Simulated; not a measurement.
# Relaxation around Cd on the B site in BP

Cd on the B site in BP, a crystal with space group F4̄3m: charge state −1, in a supercell of 54 atoms. The atoms were relaxed with r²SCAN.

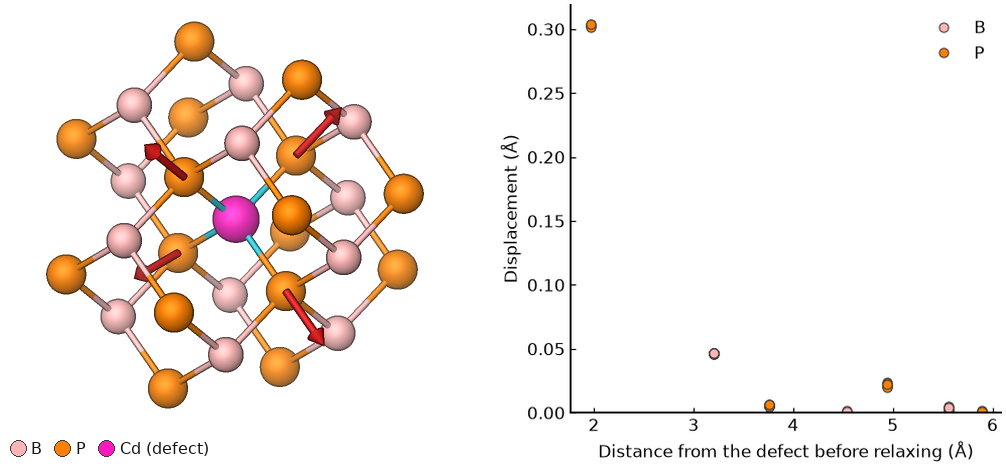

Left: the surroundings of the defect before relaxing, with arrows 5 times as long as the displacements. Right: how far each other atom moves.

The nearest neighbours of the Cd atom are four P. Their distance from it grows from 1.96 to 2.27 Å on average. The largest displacement of another atom is 0.30 Å; beyond 4.8 Å, half the shortest distance between a defect and its periodic image, no atom moves by more than 0.03 Å.

Cost of the run (relaxation of atoms, r2SCAN, CdB26P27, 54 atoms, charge -1, k-mesh 2×2×2, cutoff 500 eV): 2.9 min of wall time on 4 threads of Arm Neoverse V1, shared host.
